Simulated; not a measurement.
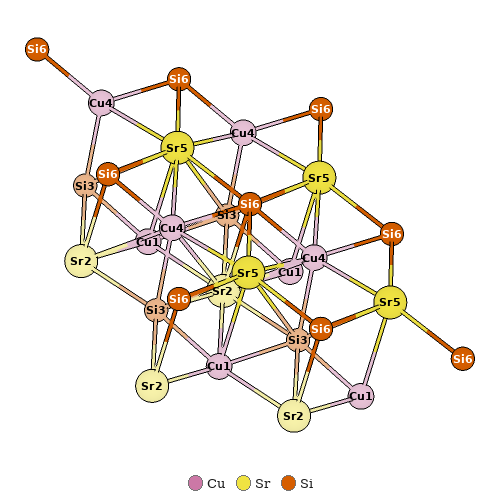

The system is Cl on a SrCuSi(101) slab cut from the P-6m2 phase, its upper half relaxed before the scan (6 atoms of substrate and one adsorbate in a 1 × 1 cell); the picture shows it without the atoms that are moved over the map. Cl is moved over the surface cell at a fixed height above a rigid substrate; the origin of the map has the adsorbate above Si6; the height is held at 3.00 Å. Places are given modulo a cell vector. The map is drawn in real space over the plane of the surface. Grid: 4 × 4 points; 10 points were computed and 6 follow by symmetry. Energies are in eV, from the lowest grid point. The runs have no spin polarisation, so an open-shell adsorbate far from the surface lies too high. With one adsorbate in each 1 × 1 cell, its nearest image is 4.1 Å away, so neighbouring adsorbates interact. At a fixed height the lowest place need not be the adsorption site. Theory: DFT PBE+D3(BJ), scalar-relativistic, plane waves, PAW. Settings: cutoff 420 eV, k-mesh 7×5×1, gaussian smearing 0.1 eV, no spin polarisation.

Range: position of Cl7 along the first surface vector from 0.00 to 0.75; position of Cl7 along the second surface vector from 0.00 to 0.75.

**What will the energy surface look like?**

The lowest grid point is at the top site over a surface Si atom, (0/4, 0/4) of the cell vectors. The highest grid point, (1/4, 3/4) of the cell vectors [nearest 1 Si at 3.66 Å], lies 0.576 eV above the lowest. At the lowest point the adsorbate has 1 Si at 3.00 Å as nearest neighbours, at the highest 1 Si at 3.66 Å.

| second ↓, first → | 0/4 | 1/4 | 2/4 | 3/4 |
| --- | --- | --- | --- | --- |
| 3/4 | 0.327 | 0.576 | 0.576 | 0.327 |
| 2/4 | 0.363 | 0.428 | 0.363 | 0.312 |
| 1/4 | 0.148 | 0.148 | 0.287 | 0.287 |
| 0/4 | 0.000 | 0.259 | 0.530 | 0.259 |

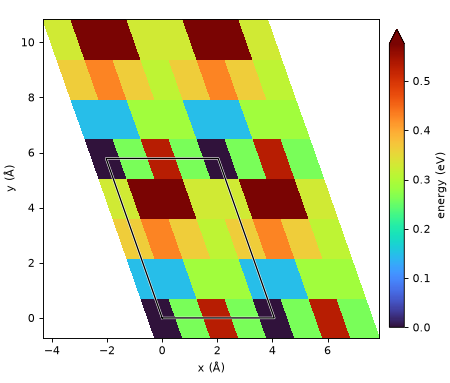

In the figure: one coloured cell a grid point, the outline of one cell of the 2 × 2 shown, one colour for all values above the top of the scale.

Each point was launched as `dft run input.yaml --threads 1 --pin off --max-ram 3072MiB --backend cpu --events-out ev --progress --plain --runs-dir out`. Time for the 10 points that were run: 6.9 min on 1 thread of Intel(R) Xeon(R) Platinum 8259CL CPU @ 2.50GHz (Skylake/Cascade Lake) (shared host).
